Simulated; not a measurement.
# Relaxation around I on the Cl site in SrCl₂

I on the Cl site in SrCl₂, a crystal with space group Fm3̄m: charge state +1, in a supercell of 54 atoms whose total spin moment was set to 1 μB. The atoms were relaxed with PBEsol.

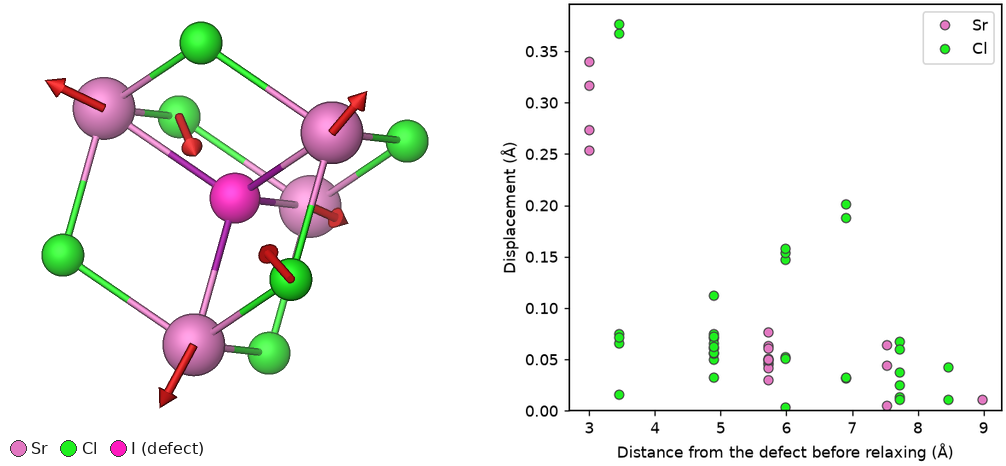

Left: the surroundings of the defect before relaxing, with arrows 4 times as long as the displacements. Right: how far each other atom moves.

The nearest neighbours of the I atom are four Sr. Their distance from it grows from 2.99 to 3.26 Å on average. Two Cl from farther out come as near as that, 3.06–3.11 Å away. The largest displacement of another atom is 0.38 Å; beyond 4.9 Å, half the shortest distance between a defect and its periodic image, no atom moves by more than 0.21 Å.

Cost of the run (relaxation of atoms, PBEsol, spin-polarised, Sr18ICl35, 54 atoms, charge +1, k-mesh 1×1×1, cutoff 420 eV): 5.9 min of wall time on 4 threads of Arm Neoverse V2, shared host.
